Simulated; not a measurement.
# The band structure of WSe₂

A single layer of WSe₂ with a hexagonal cell, 3.4 Å from its lowest to its highest nuclei, a = 3.347 Å in the plane. The bands below were computed with RPBE and spin–orbit coupling (a plane-wave cutoff of 420 eV and 12 × 12 × 1 k-points). Dots are the computed points. Zero is the top of the valence band.

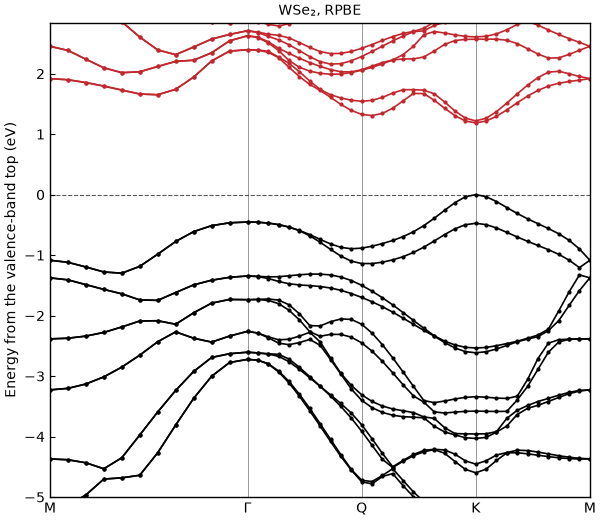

Both band edges lie at K on this path. The gap is 1.19 eV and direct on this path, to within 0.01 eV. RPBE as a rule gives too small a gap, so the measured one is probably larger.

| point | highest filled (eV) | lowest empty (eV) | difference (eV) |
| --- | --- | --- | --- |
| M | −1.08 | 1.92 | 3.00 |
| Γ | −0.45 | 2.39 | 2.85 |
| Q | −0.89 | 1.33 | 2.21 |
| K | 0.00 | 1.19 | 1.19 |

Measured cost: 77 s on 4 threads of Intel Xeon at 2.50GHz (Skylake/Cascade Lake), shared host (SCF and bands, RPBE, spin-orbit, WSe2, 3 atoms, k-mesh 12×12×1, cutoff 420 eV).
